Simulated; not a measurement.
MnF2

Input file:

```
crystal:
  lattice:
    - [4.8738, 0.0, 0.0]
    - [0.0, 4.8738, 0.0]
    - [0.0, 0.0, 3.3107]
  atoms:
    - { symbol: Mn, position: [0.5, 0.5, 0.5], spin: 4.0 }
    - { symbol: Mn, position: [0.0, 0.0, 0.0], spin: 4.0 }
    - { symbol: F, position: [0.8053, 0.1947, 0.5] }
    - { symbol: F, position: [0.6947, 0.6947, 0.0] }
    - { symbol: F, position: [0.1947, 0.8053, 0.5] }
    - { symbol: F, position: [0.3053, 0.3053, 0.0] }
hamiltonian:
  xc: pbesol
  pseudopotentials: { kind: paw }
magnetization:
  spin_polarized: true
kpoints:
  mp_grid: { grid: [6, 6, 8] }
  band_path:
    path:
      - [[0.0, 0.0, 0.0], [0.0, 0.5, 0.0], [0.5, 0.5, 0.0], [0.0, 0.0, 0.0], [0.0, 0.0, 0.5], [0.0, 0.5, 0.5], [0.5, 0.5, 0.5], [0.0, 0.0, 0.5]]
      - [[0.0, 0.5, 0.0], [0.0, 0.5, 0.5]]
      - [[0.5, 0.5, 0.0], [0.5, 0.5, 0.5]]
    npoints: 14
scf:
  occupations: { method: fermi_dirac, width: 0.05 }
  n_extra_bands: 15
output:
  forces: true
  stress: true
  eigenvalues: true
  fatbands: true
  write_density: true
  write_potential: true
  elf: true
  volumetric_format: npy
```

Launched as:

```sh
dft run input.yaml --threads 2 --pin off --max-ram 5632MiB --backend cpu --events-out ev --progress --plain --runs-dir out
```

Below, planes, directions and counts refer to the conventional cell (a = 4.87 Å, b = 4.87 Å, c = 3.31 Å, α = 90.00°, β = 90.00°, γ = 90.00°).

Space group P4₂/mnm; the SCF solution may not be the lowest one; the program warned that another magnetic order may lie lower; spin-polarised.

All numbers below come from Kohn-Sham DFT of a periodic cell, PBEsol, built-in PAW.

In a PAW calculation such maps are meaningful between the atoms, not at the nuclei.

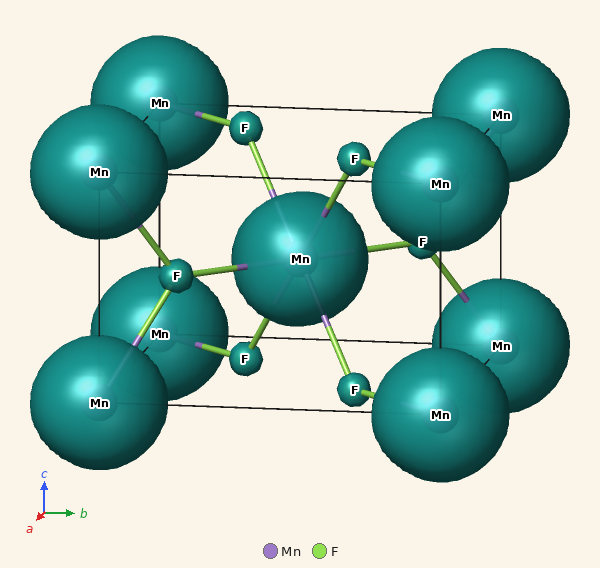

Figure 1. Isosurface of the spin density (up minus down) at +0.2 e/Å³ (teal), seen slightly off an axis. Sticks mark near contacts.

### Describe the spin distribution.

The spin density sits on Mn: +4.2 μB (×2) in one cell of 6 atoms, with smaller moments on other sites: F (up to +0.10 μB): parallel moments (a ferromagnetic arrangement) in this solution. The cell of the calculation (6 atoms) carries 10.0 μB of net spin moment.

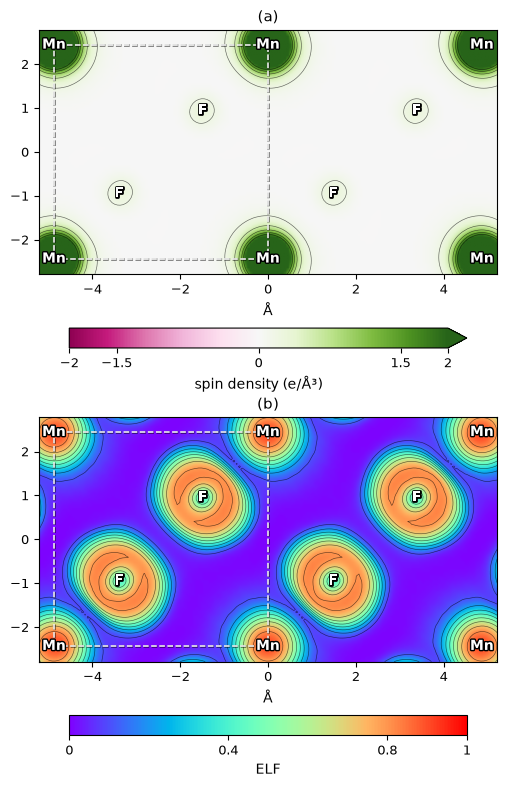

Figure 2. (a) spin density; (b) electron localisation function on the (001) plane of the conventional cell.

### What do the fields say about this system?

The plane passes through Mn and F nuclei. Mn–F (2.10 Å): the ELF peaks at about 0.80 in the valence shell of F, 0.6 Å from its nucleus, and drops to about 0.10 between the two atoms; no shared electron pair shows on this line. The features right at Mn lie inside the PAW spheres, where the map follows smoothed inner orbitals and isn't to be read closely.

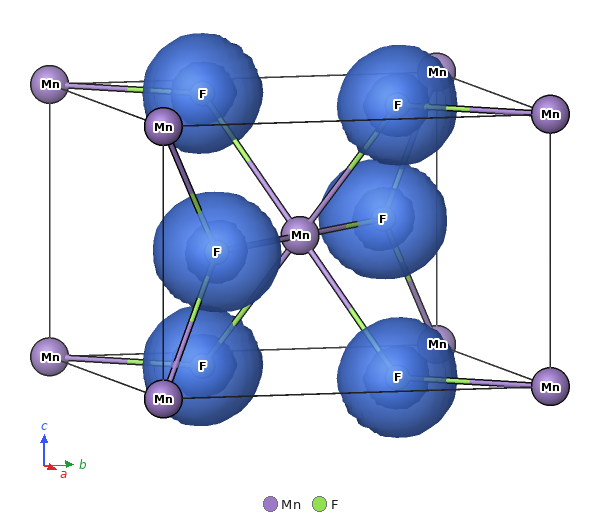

Figure 3. Isosurface of the electron localisation function at 0.75 (blue), seen slightly off an axis. Only the valence region is drawn (cores and ρ < 0.01 e/Å³ removed). Sticks mark near contacts.

### Where are the electrons localised?

The surface consists of four regions wrapped around F (the valence shell of each), counted in one cell of 6 atoms. Regions shared between cells count once.

The PBEsol band structure behind this (6 atoms in its input) took 11 s on 2 threads of AMD EPYC 9R45 (Zen 5), with a peak memory of 0.68 GiB. The host was shared with other jobs. The program was a development build.
